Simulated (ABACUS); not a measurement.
## NaCl: geometry relaxation (part 1 of 2)

System: NaCl (Fm-3m, 2 atoms in the cell).
Method: Kohn-Sham DFT of a periodic cell, r2SCAN, SG15 ONCV 1.2 PBE, no spin polarisation (ABACUS 3.10.1).

The structure derives from a Materials Project entry.

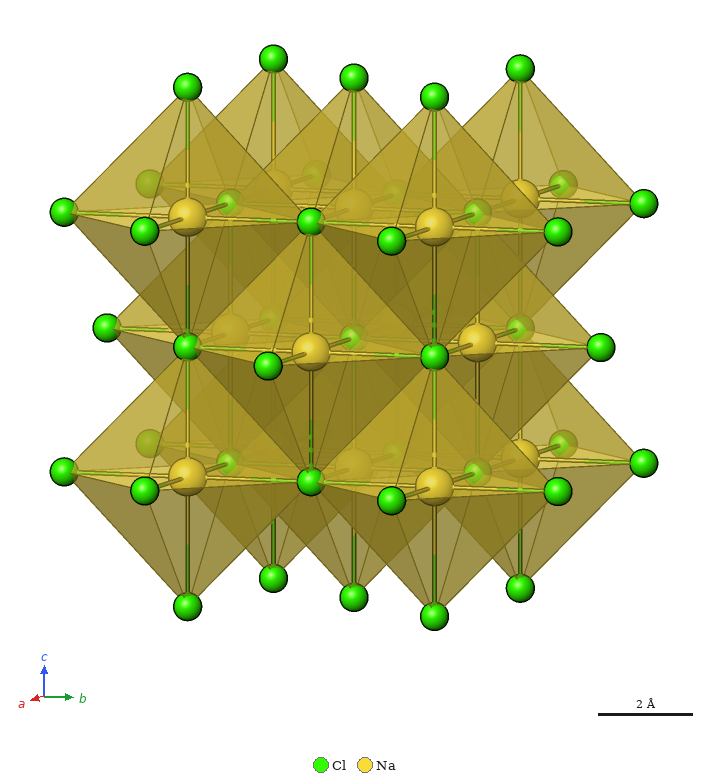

Fig. 1: The input geometry (polyhedral view of the cell 4 times as large as that of the calculation, set on its symmetry axes, seen slightly off an axis; polyhedra are completed across the faces of the cell).

Summary:

- outcome: converged
- space group (tolerance 0.01 Å): Fm-3m (225)
- electrons treated: 16
- free energy: −1575.5707 eV
- Fermi energy: 4.637 eV
- pressure: 0.03 GPa
- final volume: 44.62 Å³
- largest force (length of the vector) at the end: under 0.001 eV/Å
- final cell: a = 3.981 Å, b = 3.981 Å, c = 3.981 Å, α = 60.00°, β = 60.00°, γ = 60.00°
- hardware: 4 threads of Intel Xeon @ 2.50GHz (Skylake/Cascade Lake), 16 GiB of memory available, shared host

Remarks:

Points of doubt noted for this run: home made orbitals.

Input file:
```
INPUT_PARAMETERS
suffix              NaCl
calculation         cell-relax
basis_type          lcao
pseudo_dir          ./
orbital_dir         ./
symmetry            1
dft_functional      MGGA_X_R2SCAN+MGGA_C_R2SCAN
ecutwfc             100
pseudo_rcut         10
nspin               1
nbands              12
ks_solver           genelpa
smearing_method     fd
smearing_sigma      0.00367493
scf_thr             1e-07
scf_nmax            100
mixing_type         broyden
mixing_beta         0.7
cal_force           1
cal_stress          1
mixing_tau          1
out_mul             1
relax_nmax          60
force_thr_ev        0.005
relax_method        cg
out_stru            1
stress_thr          0.5
```

File STRU:
```
ATOMIC_SPECIES
Cl 35.4500 Cl_ONCV_PBE-1.2.upf
Na 22.9898 Na_ONCV_PBE-1.2.upf

NUMERICAL_ORBITAL
Cl_confined-atom_7au_2s2p1d.orb
Na_confined-atom_9au_3s2p1d.orb

LATTICE_CONSTANT
1.8897261246

LATTICE_VECTORS
0.0000000000 2.7940632177 2.7940632177
2.7940632177 0.0000000000 2.7940632177
2.7940632177 2.7940632177 0.0000000000

ATOMIC_POSITIONS
Cartesian

Cl
0.0
1
2.7940632177 2.7940632177 2.7940632177 1 1 1

Na
0.0
1
0.0000000000 0.0000000000 0.0000000000 1 1 1
```

File KPT:
```
K_POINTS
0
Gamma
6 6 6 0 0 0
```

Launched with:
```bash
OMP_NUM_THREADS=1 mpirun -np 4 abacus > log
```

The program's output:
```
ABACUS v3.10.1

               Atomic-orbital Based Ab-initio Computation at UStc

 ------------------------------------------------------------------------------------

 READING GENERAL INFORMATION
                           global_out_dir = OUT.NaCl/
                           global_in_card = INPUT
                               pseudo_dir = ./
                              orbital_dir = ./
                                    DSIZE = 4
                                    GSIZE = 1

 READING UNITCELL INFORMATION
                                    ntype = 2
                  lattice constant (Bohr) = 1.88973
              lattice constant (Angstrom) = 1

 READING ATOM TYPE 1
                               atom label = Cl
                      L=0, number of zeta = 2
                      L=1, number of zeta = 2
                      L=2, number of zeta = 1
             number of atom for this type = 1

 READING ATOM TYPE 2
                               atom label = Na
                      L=0, number of zeta = 3
                      L=1, number of zeta = 2
                      L=2, number of zeta = 1
             number of atom for this type = 1

                        TOTAL ATOM NUMBER = 2
CARTESIAN COORDINATES ( UNIT =       1.889726124600 Bohr ).
    atom                   x                   y                   z     mag                  vx                  vy                  vz
tauc_Cl1            2.7940632177        2.7940632177        2.7940632177  0.0000        0.0000000000        0.0000000000        0.0000000000
tauc_Na1            0.0000000000        0.0000000000        0.0000000000  0.0000        0.0000000000        0.0000000000        0.0000000000

                          Volume (Bohr^3) = 294.398
                             Volume (A^3) = 43.6253

 Lattice vectors: (Cartesian coordinate: in unit of a_0)
                   +0            +2.79406            +2.79406
             +2.79406                  +0            +2.79406
             +2.79406            +2.79406                  +0
 Reciprocal vectors: (Cartesian coordinate: in unit of 2 pi/a_0)
            -0.178951           +0.178951           +0.178951
            +0.178951           -0.178951           +0.178951
            +0.178951           +0.178951           -0.178951
 The esolver type has been set to : ksdft_lcao

                PAO radial cut off (Bohr) = 10

 Read in pseudopotential file is Cl_ONCV_PBE-1.2.upf
                     pseudopotential type = NC
          exchange-correlation functional = PBE
                 nonlocal core correction = 0
                        valence electrons = 7
                                     lmax = 1
                           number of zeta = 0
                     number of projectors = 4
                           L of projector = 0
                           L of projector = 0
                           L of projector = 1
                           L of projector = 1
 XC functional updated to : MGGA_X_R2SCAN+MGGA_C_R2SCAN
          exchange-correlation functional = MGGA_X_R2SCAN+MGGA_C_R2SCAN
                PAO radial cut off (Bohr) = 10

 Read in pseudopotential file is Na_ONCV_PBE-1.2.upf
                     pseudopotential type = NC
          exchange-correlation functional = PBE
                 nonlocal core correction = 0
                        valence electrons = 9
                                     lmax = 1
                           number of zeta = 0
                     number of projectors = 4
                           L of projector = 0
                           L of projector = 0
                           L of projector = 1
                           L of projector = 1
 XC functional updated to : MGGA_X_R2SCAN+MGGA_C_R2SCAN
          exchange-correlation functional = MGGA_X_R2SCAN+MGGA_C_R2SCAN
     initial pseudo atomic orbital number = 0

 SETUP THE ELECTRONS NUMBER
            electron number of element Cl = 7
      total electron number of element Cl = 7
            electron number of element Na = 9
      total electron number of element Na = 9
            AUTOSET number of electrons:  = 16
                           occupied bands = 8
                                   NLOCAL = 27
                                   NBANDS = 12
                                   NBANDS = 12
                                   NLOCAL = 27

%%%%%%%%%%%%%%%%%%%%%%%%%%%%%%%%%%%%%%%%%%%%%%%%%%%%%%%%%%%%%%%%%%%%%%%%%%%%%%%%%%%%%%%%%%%%%%%%%%%%%%%%%%
 Warning: the number of valence electrons in pseudopotential > 1 for Na: [Ne] 3s1
 Pseudopotentials with additional electrons can yield (more) accurate outcomes, but may be less efficient.
 If you're confident that your chosen pseudopotential is appropriate, you can safely ignore this warning.
%%%%%%%%%%%%%%%%%%%%%%%%%%%%%%%%%%%%%%%%%%%%%%%%%%%%%%%%%%%%%%%%%%%%%%%%%%%%%%%%%%%%%%%%%%%%%%%%%%%%%%%%%%

 SETUP THE PLANE WAVE BASIS
 energy cutoff for charge/potential (unit:Ry) = 400
            fft grid for charge/potential = [ 48, 48, 48 ]
                        fft grid division = [ 4, 4, 4 ]
        big fft grid for charge/potential = [ 12, 12, 12 ]
                                     nbxx = 432
                                     nrxx = 27648

 SETUP PLANE WAVES FOR CHARGE/POTENTIAL
                    number of plane waves = 39693
                         number of sticks = 1531

 PARALLEL PW FOR CHARGE/POTENTIAL
     PROC   COLUMNS(POT)             PW
        1            382           9922
        2            383           9923
        3            383           9924
        4            383           9924
 --------------- sum -------------------
        4           1531          39693
                            number of |g| = 378
                                  max |g| = 36.1224
                                  min |g| = 0.0960702

----------- Double Check Mixing Parameters Begin ------------
mixing_type: broyden
mixing_beta: 0.7
mixing_gg0: 1
mixing_gg0_min: 0.1
mixing_ndim: 8
----------- Double Check Mixing Parameters End ------------

 LATTICE VECTORS: (CARTESIAN COORDINATE: IN UNIT OF A0)
                   +0            +2.79406            +2.79406
             +2.79406                  +0            +2.79406
             +2.79406            +2.79406                  +0
                       right hand lattice = 1
                                   NORM_A = 3.9514
                                   NORM_B = 3.9514
                                   NORM_C = 3.9514
                           ALPHA (DEGREE) = 60
                           BETA  (DEGREE) = 60
                           GAMMA (DEGREE) = 60

 The lattice vectors have been changed (STRU_SIMPLE.cif)

(for optimal symmetric configuration:)
                             BRAVAIS TYPE = 3
                     BRAVAIS LATTICE NAME = 03. Cubic F (face-centered)
                                    ibrav = 3
                                    IBRAV = 3
                                  BRAVAIS = FACE CENTERED CUBIC
                       LATTICE CONSTANT A = 5.58813
Original cell was already a primitive cell.
                        ROTATION MATRICES = 48
              PURE POINT GROUP OPERATIONS = 48
                   SPACE GROUP OPERATIONS = 48
                              POINT GROUP = O_h
               POINT GROUP IN SPACE GROUP = O_h

 SETUP K-POINTS
                                    nspin = 1
                   Input type of k points = Monkhorst-Pack(Gamma)
                                   nkstot = 216
                       right hand lattice = 1
(for reciprocal lattice: )
                             BRAVAIS TYPE = 2
                     BRAVAIS LATTICE NAME = 02. Cubic I (body-centered)
                                    ibrav = 2
                       right hand lattice = 1
(for k-lattice: )
                             BRAVAIS TYPE = 2
                     BRAVAIS LATTICE NAME = 02. Cubic I (body-centered)
                                    ibrav = 2
                       right hand lattice = 1
                        ROTATION MATRICES = 48
                               nkstot_ibz = 16
K-POINTS REDUCTION ACCORDING TO SYMMETRY
     IBZ    DIRECT_X    DIRECT_Y    DIRECT_Z  WEIGHT  ibz2bz
       1  0.00000000  0.00000000  0.00000000  0.0046       0
       2  0.16666667  0.16666667  0.16666667  0.0370       1
       3  0.33333333  0.33333333  0.33333333  0.0370       2
       4  0.50000000  0.50000000  0.50000000  0.0185       3
       5  0.16666667  0.16666667  0.00000000  0.0278       7
       6  0.33333333  0.33333333  0.16666667  0.1111       8
       7  0.50000000  0.50000000  0.33333333  0.1111       9
       8  0.50000000  0.33333333  0.33333333  0.1111      10
       9  0.33333333  0.16666667  0.16666667  0.0556      11
      10  0.33333333  0.33333333  0.00000000  0.0278      14
      11  0.50000000  0.50000000  0.16666667  0.1111      15
      12 -0.33333333  0.33333333  0.33333333  0.0556      16
      13  0.50000000  0.50000000  0.00000000  0.0139      21
      14  0.50000000  0.33333333  0.16666667  0.1111      51
      15  0.50000000  0.33333333 -0.33333333  0.1111      52
      16  0.50000000  0.33333333 -0.16666667  0.0556      58

                               nkstot now = 16
[... K-POINTS DIRECT COORDINATES: 16 rows ...]

           k-point number in this process = 16
       minimum distributed K point number = 16
[... stars of the k points ...]

[... K-POINTS CARTESIAN COORDINATES: 16 rows ...]

[... K-POINTS DIRECT COORDINATES: 16 rows ...]

 SETUP PLANE WAVES FOR WAVE FUNCTIONS
     energy cutoff for wavefunc (unit:Ry) = 100
              fft grid for wave functions = [ 48, 48, 48 ]
                    number of plane waves = 6183
                         number of sticks = 439

 PARALLEL PW FOR WAVE FUNCTIONS
     PROC   COLUMNS(POT)             PW
        1            110           1546
        2            109           1546
        3            110           1545
        4            110           1546
 --------------- sum -------------------
        4            439           6183

 SET NONLOCAL PSEUDOPOTENTIAL PROJECTORS
 SET NONLOCAL PSEUDOPOTENTIAL PROJECTORS
 max number of nonlocal projetors among all species is 4

 -------------------------------------------
 STEP OF RELAXATION : 1
 -------------------------------------------

 SETUP SEARCHING RADIUS FOR PROGRAM TO SEARCH ADJACENT ATOMS
                  longest orb rcut (Bohr) = 9
   longest nonlocal projector rcut (Bohr) = 3.3
                     search radius (Bohr) = 24.6
              searching radius is (Bohr)) = 24.6
         searching radius unit is (Bohr)) = 1.89
                         PeriodicBoundary = 1
                        Radius(unit:lat0) = 13
                                   glayer = [ 6, 6, 6 ]
                             glayer_minus = [ 5, 5, 5 ]

Find the coordinate range of the input atom(unit:lat0).
                                  min_tau = [ -27.9, -27.9, -27.9 ]
                                  max_tau = [ 30.7, 30.7, 30.7 ]
                                BoxNumber = [ 11, 11, 11 ]

 SETUP EXTENDED REAL SPACE GRID FOR GRID INTEGRATION
                          real space grid = [ 48, 48, 48 ]
                 big cell numbers in grid = [ 12, 12, 12 ]
             meshcell numbers in big cell = [ 4, 4, 4 ]
                        extended fft grid = [ 18, 18, 18 ]
                dimension of extened grid = [ 49, 49, 49 ]
                            UnitCellTotal = 125
              Atom number in sub-FFT-grid = 2
    Local orbitals number in sub-FFT-grid = 27
                                ParaV.nnr = 24304
                                 init_chg = atomic

 LCAO ALGORITHM --------------- ION=   1  ELEC=   1--------------------------------

 Density error is 0.0594160955396
----------------------------------------------------------
     Energy           Rydberg                 eV
----------------------------------------------------------
 E_KohnSham     -115.7848013795      -1575.3330405599
 E_Harris       -116.6084554315      -1586.5394288479
 E_Fermi        0.3622494222         4.9286562390
----------------------------------------------------------

 LCAO ALGORITHM --------------- ION=   1  ELEC=   2--------------------------------

 Density error is 0.0252873950462
----------------------------------------------------------
     Energy           Rydberg                 eV
----------------------------------------------------------
 E_KohnSham     -115.8026637274      -1575.5760702700
 E_Harris       -116.0035669673      -1578.3094990805
 E_Fermi        0.3719287035         5.0603496174
----------------------------------------------------------

 LCAO ALGORITHM --------------- ION=   1  ELEC=   3--------------------------------

 Density error is 0.0125398788673
----------------------------------------------------------
     Energy           Rydberg                 eV
----------------------------------------------------------
 E_KohnSham     -115.8020358985      -1575.5675282204
 E_Harris       -115.8561472585      -1576.3037510425
 E_Fermi        0.3746476535         5.0973428304
----------------------------------------------------------

 LCAO ALGORITHM --------------- ION=   1  ELEC=   4--------------------------------

 Density error is 0.00193673010133
----------------------------------------------------------
     Energy           Rydberg                 eV
----------------------------------------------------------
 E_KohnSham     -115.8020979547      -1575.5683725386
 E_Harris       -115.8141359058      -1575.7321572649
 E_Fermi        0.3674368549         4.9992348817
----------------------------------------------------------

 LCAO ALGORITHM --------------- ION=   1  ELEC=   5--------------------------------

 Density error is 0.000228227053205
----------------------------------------------------------
     Energy           Rydberg                 eV
----------------------------------------------------------
 E_KohnSham     -115.8021059165      -1575.5684808645
 E_Harris       -115.8025853268      -1575.5750035763
 E_Fermi        0.3675875113         5.0012846669
----------------------------------------------------------

 LCAO ALGORITHM --------------- ION=   1  ELEC=   6--------------------------------

 Density error is 7.13373172329e-05
----------------------------------------------------------
     Energy           Rydberg                 eV
----------------------------------------------------------
 E_KohnSham     -115.8021061975      -1575.5684846870
 E_Harris       -115.8025375371      -1575.5743533629
 E_Fermi        0.3677960032         5.0041213450
----------------------------------------------------------

 LCAO ALGORITHM --------------- ION=   1  ELEC=   7--------------------------------

 Density error is 4.12476602358e-06
----------------------------------------------------------
     Energy           Rydberg                 eV
```
